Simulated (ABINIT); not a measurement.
**Phonon bands calculation, with input and output: PbSe (part 1 of 4)**

- system: PbSe (Fm-3m, 2 atoms in the cell)
- method: Kohn-Sham DFT of a periodic cell, PBEsol, JTH PAW PBE v2.0, no spin polarisation (ABINIT 10.8.3)

The structure derives from an entry of the Crystallography Open Database.

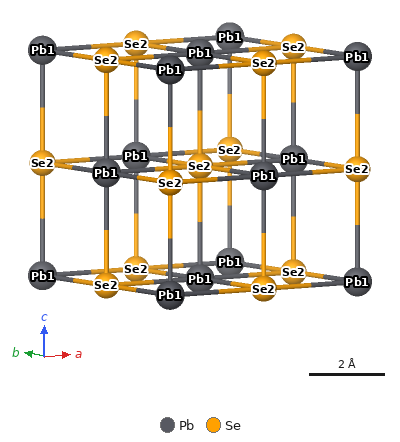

Figure 1. The input geometry (ball-and-stick view of the cell 4 times as large as that of the calculation, set on its symmetry axes, seen at an oblique angle; atoms are numbered from 1 in the order of the input).

Input:
```
# Datasets
ndtset 4

# Pseudopotentials
pp_dirpath "./"
pseudos "Pb.GGA_PBE-JTH.xml, Se.GGA_PBE-JTH.xml"

# Structure
acell 4.3284127397 4.3284127397 4.3284127397 Angstrom
rprim
     0.0000000000     0.7071067812     0.7071067812
     0.7071067812     0.0000000000     0.7071067812
     0.7071067812     0.7071067812     0.0000000000
ntypat 2
znucl 82 34
natom 2
typat 1 2
xred
            0.0            0.0            0.0
            1/2            1/2            1/2

# Plane-wave basis
ecut 12.0
pawecutdg 24.0

# k points
ngkpt 4 4 4
nshiftk 1
shiftk 0.0 0.0 0.0

# Exchange and correlation
ixc -116133

# Bands and occupations
nband 17
occopt 3
tsmear 0.00183747

# SCF cycle
nstep 80

# Output
prteig 0
prtebands 0
prtwf 0
prtden 0
prtpot 0

# Dataset 1: ground state
kptopt1 1
tolvrs1 1.0e-15
prtwf1 1
tolwfr1 1.0e-17
nbdbuf1 3

# Dataset 2: response at q = 0 to atomic displacements
rfphon2 1
rfatpol2 1 2
rfdir2 1 1 1
getwfk2 1
kptopt2 2
nqpt2 1
qpt2 0.0 0.0 0.0
tolvrs2 1.0e-8

# Dataset 3: atomic displacements at q = 0.5 0.0 0.0
rfphon3 1
rfatpol3 1 2
rfdir3 1 1 1
getwfk3 1
kptopt3 3
nqpt3 1
qpt3 1/2 0.0 0.0
tolvrs3 1.0e-8

# Dataset 4: atomic displacements at q = 0.5 0.5 0.0
rfphon4 1
rfatpol4 1 2
rfdir4 1 1 1
getwfk4 1
kptopt4 3
nqpt4 1
qpt4 1/2 1/2 0.0
tolvrs4 1.0e-8
```

File mrgddb.in:
```
merged_DDB
PbSe
4
runo_DS1_DDB
runo_DS2_DDB
runo_DS3_DDB
runo_DS4_DDB
```

File anaddb.abi:
```
ddb_filepath "merged_DDB"
output_file "anaddb.abo"
outdata_prefix "ana"
asr 1
chneut 0
dipdip 0
dieflag 0
enunit 0
ifcflag 1
brav 1
ngqpt 2 2 2
nqshft 1
q1shft 0.0 0.0 0.0
nqpath 10
ndivsm 6
qpath
     0.0000000000     0.0000000000     0.0000000000
     0.5000000000     0.0000000000     0.5000000000
     0.5000000000     0.2500000000     0.7500000000
     0.3750000000     0.3750000000     0.7500000000
     0.0000000000     0.0000000000     0.0000000000
     0.5000000000     0.5000000000     0.5000000000
     0.6250000000     0.2500000000     0.6250000000
     0.5000000000     0.2500000000     0.7500000000
     0.5000000000     0.5000000000     0.5000000000
     0.3750000000     0.3750000000     0.7500000000
prtdos 2
ng2qpt 20 20 20
dosdeltae 2.0e-5
```

Run on 1 thread of Arm Neoverse V1, 24 GiB of memory available, shared host.

Command:
```bash
abinit run.abi > log 2>&1
mrgddb < mrgddb.in > mrgddb.log 2>&1
anaddb anaddb.abi > anaddb.log 2>&1
```

Output:
```
.Version 10.8.3 of ABINIT
 DATASET    1 : space group Fm -3 m (#225); Bravais cF (face-center cubic)
================================================================================
 Values of the parameters that define the memory need for DATASET  1.
     intxc =       0    ionmov =       0      iscf =      17    lmnmax =      18
     lnmax =       6     mgfft =      27  mpssoang =       3    mqgrid =    3001
     natom =       2  nloc_mem =       2    nspden =       1   nspinor =       1
    nsppol =       1      nsym =      48    n1xccc =       1    ntypat =       2
    occopt =       3   xclevel =       2
       mpw =         778          nfft =       19683          nkpt =           8
 PAW method is used; the additional fine FFT grid is defined by:
   mgfftf=        40    nfftf =     64000
================================================================================
================================================================================

 DATASET    2 : space group Fm -3 m (#225); Bravais cF (face-center cubic)
================================================================================
 Values of the parameters that define the memory need for DATASET  2 (RF).
     intxc =       0      iscf =       7    lmnmax =      18     lnmax =       6
     mgfft =      27  mpssoang =       3    mqgrid =    3001     natom =       2
  nloc_mem =       2    nspden =       1   nspinor =       1    nsppol =       1
      nsym =      48    n1xccc =       1    ntypat =       2    occopt =       3
   xclevel =       2
      nfft =       19683          nkpt =          36
================================================================================
================================================================================

 DATASET    3 : space group Fm -3 m (#225); Bravais cF (face-center cubic)
================================================================================
 Values of the parameters that define the memory need for DATASET  3 (RF).
     intxc =       0      iscf =       7    lmnmax =      18     lnmax =       6
     mgfft =      30  mpssoang =       3    mqgrid =    3001     natom =       2
  nloc_mem =       2    nspden =       1   nspinor =       1    nsppol =       1
      nsym =      48    n1xccc =       1    ntypat =       2    occopt =       3
   xclevel =       2
      nfft =       27000          nkpt =          64
================================================================================
================================================================================

 DATASET    4 : space group Fm -3 m (#225); Bravais cF (face-center cubic)
================================================================================
 Values of the parameters that define the memory need for DATASET  4 (RF).
     intxc =       0      iscf =       7    lmnmax =      18     lnmax =       6
     mgfft =      30  mpssoang =       3    mqgrid =    3001     natom =       2
  nloc_mem =       2    nspden =       1   nspinor =       1    nsppol =       1
      nsym =      48    n1xccc =       1    ntypat =       2    occopt =       3
   xclevel =       2
      nfft =       27000          nkpt =          64
================================================================================
================================================================================

--------------------------------------------------------------------------------
------------- Echo of variables that govern the present computation ------------
--------------------------------------------------------------------------------
 -outvars: echo values of preprocessed input variables --------
            acell      8.1795146379E+00  8.1795146379E+00  8.1795146379E+00 Bohr
              amu      2.07200000E+02  7.89600000E+01
             ecut      1.20000000E+01 Hartree
           getwfk1          0
           getwfk2          1
           getwfk3          1
           getwfk4          1
             iscf1         17
             iscf2          7
             iscf3          7
             iscf4          7
                       outvar_i_n : Printing only first  50 k-points.
              ixc     -116133
           jdtset        1    2    3    4
                       outvar_i_n : Printing only first  50 k-points.
           kptopt1          1
           kptopt2          2
           kptopt3          3
           kptopt4          3
         kptrlatt        4    0    0      0    4    0      0    0    4
          kptrlen      3.27180586E+01
            natom           2
            nband1         17
            nband2         17
            nband3         17
            nband4         17
           nbdbuf1          3
           nbdbuf2          2
           nbdbuf3          2
           nbdbuf4          2
           ndtset           4
            ngfft1         27      27      27
            ngfft2         27      27      27
            ngfft3         30      30      30
            ngfft4         30      30      30
          ngfftdg          40      40      40
             nkpt1          8
             nkpt2         36
             nkpt3         64
             nkpt4         64
             nqpt1          0
             nqpt2          1
             nqpt3          1
             nqpt4          1
            nstep          80
             nsym          48
           ntypat           2
                       prtocc : prtvol=0, do not print more k-points.
                       prtocc : prtvol=0, do not print more k-points.
           occopt           3
        optdriver1          0
        optdriver2          1
        optdriver3          1
        optdriver4          1
        pawecutdg      2.40000000E+01 Hartree
         pawxcdev           0
           prtden           0
        prtebands           0
           prteig           0
            prtwf1          1
            prtwf2          0
            prtwf3          0
            prtwf4          0
              qpt1     0.00000000E+00  0.00000000E+00  0.00000000E+00
              qpt2     0.00000000E+00  0.00000000E+00  0.00000000E+00
              qpt3     5.00000000E-01  0.00000000E+00  0.00000000E+00
              qpt4     5.00000000E-01  5.00000000E-01  0.00000000E+00
           rfphon1          0
           rfphon2          1
           rfphon3          1
           rfphon4          1
            rprim      0.0000000000E+00  7.0710678120E-01  7.0710678120E-01
                       7.0710678120E-01  0.0000000000E+00  7.0710678120E-01
                       7.0710678120E-01  7.0710678120E-01  0.0000000000E+00
          spgroup         225
           tolvrs1     1.00000000E-15
           tolvrs2     1.00000000E-08
           tolvrs3     1.00000000E-08
           tolvrs4     1.00000000E-08
           tolwfr1     1.00000000E-17
           tolwfr2     0.00000000E+00
           tolwfr3     0.00000000E+00
           tolwfr4     0.00000000E+00
           tsmear      1.83747000E-03 Hartree
            typat      1  2
           useylm           1
                       outvars : Printing only first  50 k-points.
           xangst      0.0000000000E+00  0.0000000000E+00  0.0000000000E+00
                       3.0606500001E+00  3.0606500001E+00  3.0606500001E+00
            xcart      0.0000000000E+00  0.0000000000E+00  0.0000000000E+00
                       5.7837902674E+00  5.7837902674E+00  5.7837902674E+00
             xred      0.0000000000E+00  0.0000000000E+00  0.0000000000E+00
                       5.0000000000E-01  5.0000000000E-01  5.0000000000E-01
            znucl       82.00000   34.00000

================================================================================

 chkinp: Checking input parameters for consistency, jdtset=   1.

 chkinp: Checking input parameters for consistency, jdtset=   2.

 chkinp: Checking input parameters for consistency, jdtset=   3.

 chkinp: Checking input parameters for consistency, jdtset=   4.

================================================================================
== DATASET  1 ==================================================================

--- !DatasetInfo
iteration_state: {dtset: 1, }
dimensions: {natom: 2, nkpt: 8, mband: 17, nsppol: 1, nspinor: 1, nspden: 1, mpw: 778, }
cutoff_energies: {ecut:  12.0, pawecutdg:  24.0, }
electrons: {nelect:   2.00000000E+01, charge:   0.00000000E+00, occopt:   3.00000000E+00, tsmear:   1.83747000E-03, }
meta: {optdriver: 0, ionmov: 0, optcell: 0, iscf: 17, paral_kgb: 0, }
...

 Real(R)+Recip(G) space primitive vectors, cartesian coordinates (Bohr,Bohr^-1):
 R(1)=  0.0000000  5.7837903  5.7837903  G(1)= -0.0864485  0.0864485  0.0864485
 R(2)=  5.7837903  0.0000000  5.7837903  G(2)=  0.0864485 -0.0864485  0.0864485
 R(3)=  5.7837903  5.7837903  0.0000000  G(3)=  0.0864485  0.0864485 -0.0864485
 Unit cell volume ucvol=  3.8696136E+02 bohr^3
 Angles (23,13,12)=  6.00000000E+01  6.00000000E+01  6.00000000E+01 degrees

 Coarse grid specifications (used for wave-functions):

 getcut: wavevector=  0.0000  0.0000  0.0000  ngfft=  27  27  27
         ecut(hartree)=     12.000   => boxcut(ratio)=   2.04142

 Fine grid specifications (used for densities):

 getcut: wavevector=  0.0000  0.0000  0.0000  ngfft=  40  40  40
         ecut(hartree)=     24.000   => boxcut(ratio)=   2.21749

 getcut : COMMENT -
  Note that boxcut > 2.2 ; recall that boxcut=Gcut(box)/Gcut(sphere) = 2
  is sufficient for exact treatment of convolution.
  Such a large boxcut is a waste : you could raise ecut
  e.g. ecut=   29.503577 Hartrees makes boxcut=2

--- Pseudopotential description ------------------------------------------------
- pspini: atom type   1  psp file is ./Pb.GGA_PBE-JTH.xml
 Pseudopotential format is: paw10
 basis_size (lnmax)=  6 (lmn_size= 18), orbitals=   0   0   1   1   2   2
 Spheres core radius: rc_sph= 2.40264019
 Shapefunction is BESSEL type: shapef(r,l)=aa(1,l)*jl(q(1,l)*r)+aa(2,l)*jl(q(2,l)*r)
 Radius for shape functions =  2.00872932
 Compensation charge density is not taken into account in XC energy/potential

- pspini: atom type   2  psp file is ./Se.GGA_PBE-JTH.xml
 Pseudopotential format is: paw10
 basis_size (lnmax)=  4 (lmn_size=  8), orbitals=   0   0   1   1
 Spheres core radius: rc_sph= 2.21132333
 Shapefunction is BESSEL type: shapef(r,l)=aa(1,l)*jl(q(1,l)*r)+aa(2,l)*jl(q(2,l)*r)
 Radius for shape functions =  2.00656599
 Compensation charge density is not taken into account in XC energy/potential

   1.09479230E+03                                ecore*ucvol(ha*bohr**3)
--------------------------------------------------------------------------------

================================================================================

--- !BeginCycle
iteration_state: {dtset: 1, }
solver: {iscf: 17, nstep: 80, nline: 4, wfoptalg: 10, }
tolerances: {tolwfr: 1.00E-17, tolvrs: 1.00E-15, }
...

     iter   Etot(hartree)      deltaE(h)  residm     nres2
 ETOT  1  -70.439832427283    -7.044E+01 5.752E-01 1.565E+00
 ETOT  2  -70.858967850195    -4.191E-01 1.281E-02 6.353E-01
 ETOT  3  -70.854680809937     4.287E-03 2.676E-03 1.091E-01
 ETOT  4  -70.854671322776     9.487E-06 1.503E-04 2.153E-02
 ETOT  5  -70.854690886274    -1.956E-05 3.126E-05 1.222E-03
 ETOT  6  -70.854694487671    -3.601E-06 2.237E-06 1.350E-04
 ETOT  7  -70.854695221716    -7.340E-07 1.355E-06 3.338E-05
 ETOT  8  -70.854695726190    -5.045E-07 2.083E-07 1.977E-06
 ETOT  9  -70.854695729251    -3.062E-09 9.047E-09 4.455E-07
 ETOT 10  -70.854695729757    -5.054E-10 3.946E-10 4.428E-09
 ETOT 11  -70.854695729886    -1.287E-10 2.822E-11 5.627E-10
 ETOT 12  -70.854695729897    -1.120E-11 4.545E-12 1.527E-10
 ETOT 13  -70.854695729895     1.393E-12 3.534E-13 7.133E-12
 ETOT 14  -70.854695729896    -6.395E-13 4.088E-13 2.660E-13
 ETOT 15  -70.854695729895     6.253E-13 8.799E-15 4.228E-14
 ETOT 16  -70.854695729896    -6.821E-13 6.188E-15 3.768E-15
 ETOT 17  -70.854695729896    -1.705E-13 1.631E-16 4.898E-16
 ETOT 18  -70.854695729896     1.847E-13 8.615E-18 1.575E-16

 At SCF step   18  max residual=  8.61E-18 < tolwfr=  1.00E-17 AND nres2   =  1.57E-16 < tolvrs=  1.00E-15 =>converged.

 Cartesian components of stress tensor (hartree/bohr^3)
  sigma(1 1)=  5.69945385E-05  sigma(3 2)=  0.00000000E+00
  sigma(2 2)=  5.69945385E-05  sigma(3 1)=  0.00000000E+00
  sigma(3 3)=  5.69945385E-05  sigma(2 1)=  0.00000000E+00

--- !ResultsGS
iteration_state: {dtset: 1, }
comment   : Summary of ground state results
lattice_vectors:
- [  0.0000000,   5.7837903,   5.7837903, ]
- [  5.7837903,   0.0000000,   5.7837903, ]
- [  5.7837903,   5.7837903,   0.0000000, ]
lattice_lengths: [   8.17951,    8.17951,    8.17951, ]
lattice_angles: [ 60.000,  60.000,  60.000, ] # degrees, (23, 13, 12)
lattice_volume:   3.8696136E+02
convergence: {deltae:  1.847E-13, res2:  1.575E-16, residm:  8.615E-18, diffor: null, }
etotal    :  -7.08546957E+01
entropy   :   0.00000000E+00
fermie    :   1.41284490E-01
cartesian_stress_tensor: # hartree/bohr^3
- [  5.69945385E-05,   0.00000000E+00,   0.00000000E+00, ]
- [  0.00000000E+00,   5.69945385E-05,   0.00000000E+00, ]
- [  0.00000000E+00,   0.00000000E+00,   5.69945385E-05, ]
pressure_GPa:  -1.6768E+00
xred      :
- [  0.0000E+00,   0.0000E+00,   0.0000E+00, Pb]
- [  5.0000E-01,   5.0000E-01,   5.0000E-01, Se]
cartesian_forces: # hartree/bohr
- [ -0.00000000E+00,  -0.00000000E+00,  -0.00000000E+00, ]
- [ -0.00000000E+00,  -0.00000000E+00,  -0.00000000E+00, ]
force_length_stats: {min:   0.00000000E+00, max:   0.00000000E+00, mean:   0.00000000E+00, }
...

 Integrated electronic density in atomic spheres:
 ------------------------------------------------
 Atom  Sphere_radius  Integrated_density
    1        2.40264         11.34094923
    2        2.21132          3.88122404

================================================================================

 ----iterations are completed or convergence reached----
```

The ABINIT run behind this needed 7.3 min of wall time on one thread of Arm Neoverse V1. The machine was shared with other jobs, which can slow a run.
